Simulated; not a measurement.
# Neighbours in Al, shell by shell

Al, cubic, space group Fm3̄m (No. 225), with a = 3.983 Å. The picture shows the structure after relaxing cell and atoms with LDA.

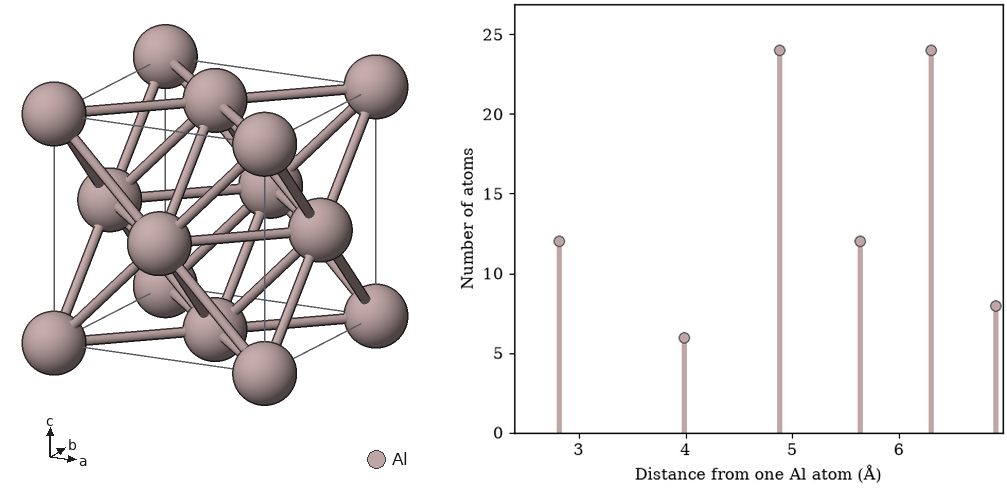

Counting outward from one Al, the atoms come in shells: 12 Al at 2.82 Å, 6 Al at 3.98 Å, 24 Al at 4.88 Å and 12 Al at 5.63 Å. Twelve nearest neighbours, six at √2 and 24 at √3 times their distance mark a face-centred cubic lattice. A pair distribution function has its peaks at these distances, each broadened by the atoms' motion.

```
distance (Å)  element  atoms
       2.817       Al     12
       3.983       Al      6
       4.879       Al     24
       5.633       Al     12
       6.298       Al     24
       6.899       Al      8
```

Measured cost: 2.5 s on 2 threads of Arm Neoverse V2, shared host (cell relaxation, LDA, Al, 1 atom, k-mesh 16×16×16, cutoff 420 eV).
